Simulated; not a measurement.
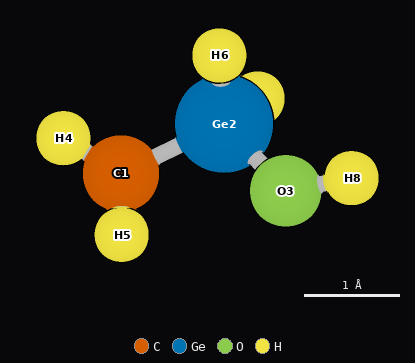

*The structure (ball-and-stick view, seen at a tilt; atoms are numbered from 1 in the order of the input). Sticks mark near contacts.*

CH5GeO: single-point calculation

- system: CH5GeO, multiplicity 2
- method: UHF, ccsd_t/def2-TZVP

Some settings of this run were made unusual or wrong on purpose. The geometry was changed on purpose from one at this level: PBE0-D4/def2-TZVP.

Input
```yaml
crystal:
  periodic: [false, false, false]
  atoms:
    - {symbol: C, position_ang: [-0.662102, 0.317451, -0.619551]}
    - {symbol: Ge, position_ang: [0.315494, 0.053851, 0.047371]}
    - {symbol: O, position_ang: [0.043276, -0.673112, 0.740715]}
    - {symbol: H, position_ang: [-0.740698, 0.939101, -0.956948]}
    - {symbol: H, position_ang: [-1.217967, -0.026485, -0.385564]}
    - {symbol: H, position_ang: [0.658521, 0.748508, 0.394336]}
    - {symbol: H, position_ang: [1.056743, -0.373423, -0.627312]}
    - {symbol: H, position_ang: [0.486845, -0.941405, 1.253696]}
basis:
  gaussian: {orbitals: def2-TZVP}
magnetization: {spin_polarized: true, initial_magnetization: 1}
hamiltonian: {xc: {name: HF}}
correlation: {method: ccsd_t, electrons: outside_noble_gas}
```

Launched with:
```bash
dft run in.yaml --threads 4 --pin off --events-out ev --progress --plain --max-ram 10444MiB
```

Output
```
Functional definition: HF
  name "HF"
  cite "Fock, Z. Phys. 61, 126 (1930) doi:10.1007/BF01340294"
  parent pbe
  exchange = exact_x
  correlation = 0
960 factors; integrals over basis functions are off by at most 7.2e-4 eV
mean field evaluation 1: about -59519.6707 eV, gradient 5.7e1 eV
mean field evaluation 2: about -59519.7001 eV, gradient 5.7e1 eV
mean field evaluation 4: about -59530.5883 eV, gradient 5.0e0 eV
mean field evaluation 8: about -59531.0069 eV, gradient 3.4e-1 eV
mean field evaluation 16: about -59527.1238 eV, gradient 3.3e1 eV
mean field evaluation 32: about -59528.0497 eV, gradient 3.8e0 eV
mean field evaluation 64: about -59524.4239 eV, gradient 1.5e1 eV
mean field -59531.01076267 eV, -2187.7242939596 hartree, gradient 4.0e-6 eV, S^2 0.761560; 3 other end points of the search recorded, 0 dependent functions left out
determinant -59531.01076267 eV, -2187.7242939596 hartree, with singles and doubles -59545.46091638 eV, -2188.2553273139 hartree
determinant -59528.43279764 eV, -2187.6295554922 hartree, with singles and doubles -59542.99320328 eV, -2188.1646405300 hartree
16 core orbitals not correlated: weight in the atoms' cores, before any rotation towards them, 0.789 or more for the frozen orbitals, at most 0.172 for the correlated occupied ones
reference -59531.01076267 eV, -2187.7242939596 hartree; 10, 9 occupied and 114, 115 virtual orbitals, 960 factors
second order -13.53005292 eV of doubles, -0.00000000 eV of singles
cycle   1  -14.38042923 eV  change    -1.1e0 eV  update   2.1e-2
cycle   2  -14.40451508 eV  change   -2.4e-2 eV  update   5.4e-3
cycle   3  -14.40686975 eV  change   -2.4e-3 eV  update   2.8e-3
cycle   4  -14.40876819 eV  change   -1.9e-3 eV  update   1.6e-3
cycle   5  -14.41021204 eV  change   -1.4e-3 eV  update   8.9e-4
cycle   6  -14.41074218 eV  change   -5.3e-4 eV  update   4.2e-4
cycle   7  -14.41077845 eV  change   -3.6e-5 eV  update   2.2e-4
cycle   8  -14.41074827 eV  change    3.0e-5 eV  update   1.4e-4
cycle   9  -14.41070453 eV  change    4.4e-5 eV  update   8.0e-5
cycle  10  -14.41069808 eV  change    6.4e-6 eV  update   3.3e-5
cycle  11  -14.41071047 eV  change   -1.2e-5 eV  update   1.2e-5
perturbative correction -0.39923112 eV, -0.0146714731 hartree
Total energy: -59545.82070425 eV, -2188.2685492744 hartree
```

What the run reported

| quantity | value |
| --- | --- |
| outcome | converged |
| total energy | −59545.8207 eV |
| mean-field energy | −59531.0108 eV |
| CCSD correlation | −14.4107 eV |
| (T) correction | −0.3992 eV |
| T1 diagnostic | 0.019 |
| ⟨S²⟩ | 0.762 |
| SCF solution under orbital rotations | stable |
| hardware | 4 threads of Arm Neoverse V1, 23 GiB of memory available, shared host |
| wall time | 26 s (CPU time 1.7 min) |
| peak memory | 1.6 GiB |

Diagnosis

This input holds a deliberate fault: squeeze. The run converged all the same; its numbers are those of the faulty input and shouldn't be used.
